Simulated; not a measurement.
# Migration path: V_Li in Li₂CdCl₄

A Li vacancy in Li₂CdCl₄ (Imma), in a supercell of 56 atoms with charge −1. A path for a Li atom between two relaxed sites was found by the nudged elastic band method with five images, the highest of which climbs to the saddle (PBEsol). Points are images; the line only guides the eye.

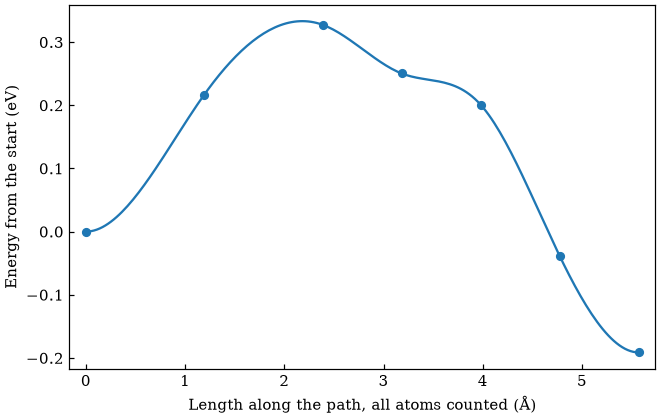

The barrier is 0.33 eV forwards and 0.52 eV back; the end lies 0.19 eV below the start. At the highest image the moving Li atom is 2.21 Å from its nearest neighbour, a Cl atom, against 2.31 Å at the start. With an assumed attempt frequency of 10¹³ per second, that means about 8.7 × 10¹⁰ hops per second at 800 K. Charged cells stand in a uniform background. Whether Li₂CdCl₄ takes this structure at room conditions isn't tested here.

Unless a measurement is named, the values are calculated.

Measured cost: 16 min on 4 threads of Arm Neoverse V2, shared host (nudged elastic band, PBEsol, Li15Cd8Cl32, 55 atoms, charge -1, k-mesh 1×1×1, cutoff 420 eV).
